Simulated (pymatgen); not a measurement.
# Powder pattern of MgV₂O₆

MgV₂O₆, monoclinic, space group C2/m (No. 12); a = 9.279 Å, b = 3.502 Å, c = 6.731 Å and β = 111.8°. This is a computed pattern, not a measured one: kinematic X-ray intensities for Fe Kα radiation (1.9373 Å) from 5° to 75°, with the atoms at rest and neutral spherical atoms. Lines under 1 % of the strongest are left out.

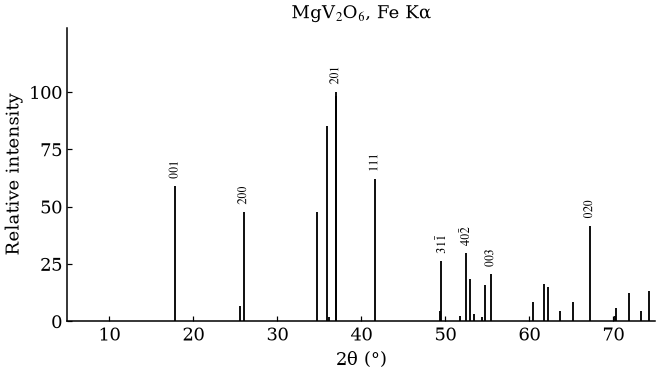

The highest line, (201), stands at 2θ = 36.95° (d = 3.057 Å). The next strongest, (111̄) at 36.92°, reaches 98 % of it. (111̄) and (201) lie only 0.03° apart near 36.9°, so a laboratory diffractometer would show them as one peak. h + k is even for every line, because the cell is C-centred.

The nine strongest lines:

```
2θ (°)  d (Å)   hkl  planes  relative intensity
 17.83  6.251   001       2                  59
 25.98  4.309   200       2                  48
 34.74  3.244   110       4                  48
 35.89  3.144  202̄       2                  85
 36.92  3.060  111̄       4                  98
 36.95  3.057   201       2                 100
 41.60  2.728   111       4                  62
 52.39  2.194  402̄       2                  30
 67.17  1.751   020       2                  42
```

The run (pymatgen, X-ray powder pattern, MgV2O6) took 1.2 s on 1 thread of Arm Neoverse V2, shared host.
